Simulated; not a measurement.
# Vibrational spectrum of crystalline NbC

Niobocarbide (NbC), cubic, space group Fm3̄m (No. 225); a = 4.450 Å. The phonons were computed with PBEsol from force constants that density-functional perturbation theory gave on 4 × 4 × 4 wavevectors, at the computed lattice constants. Acoustic and optical branches have colours of their own. The density of states is smoothed a little.

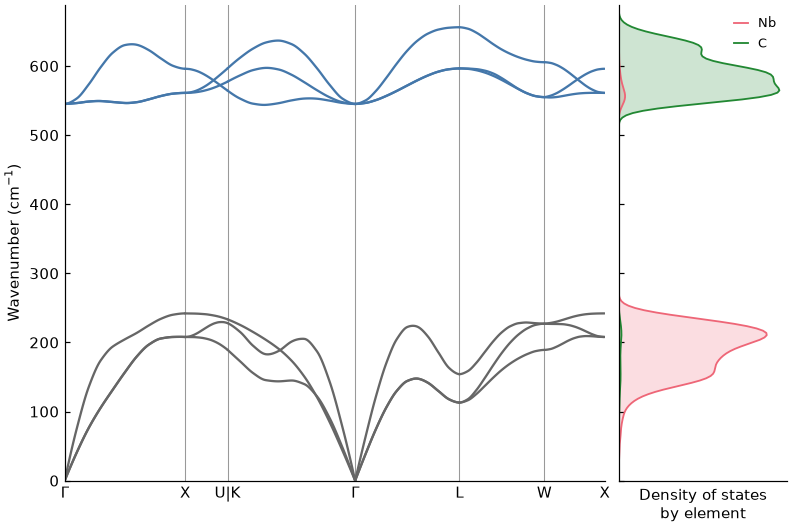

With two atoms in the primitive cell there are six branches, three of them acoustic. A gap from 242 to 544 cm⁻¹ parts the acoustic from the optical branches. Nb has most of the kinetic energy under the gap (nearly 100 %), C over it (nearly 100 %). Along Γ–X, for example, the two lowest branches coincide: they are the transverse acoustic pair, which reaches 208 cm⁻¹ at X. With these modes the heat capacity at 300 K is 74 % of the Dulong–Petit value. The zero-point energy comes to 72 meV per atom.

```
point            frequencies (cm⁻¹)
    Γ            0.0 (3×), 545 (3×)
    X  208 (2×), 242, 561 (2×), 596
 U, K  189, 228, 233, 564, 577, 597
    L  113 (2×), 154, 596 (2×), 656
    W  189, 227 (2×), 555 (2×), 606
```

Cost of the run (DFPT phonons, PBEsol, NbC, 2 atoms, k-mesh 16×16×16, cutoff 420 eV, q-mesh 4×4×4): 3.7 min of wall time on 8 threads of Arm Neoverse N1, shared host.
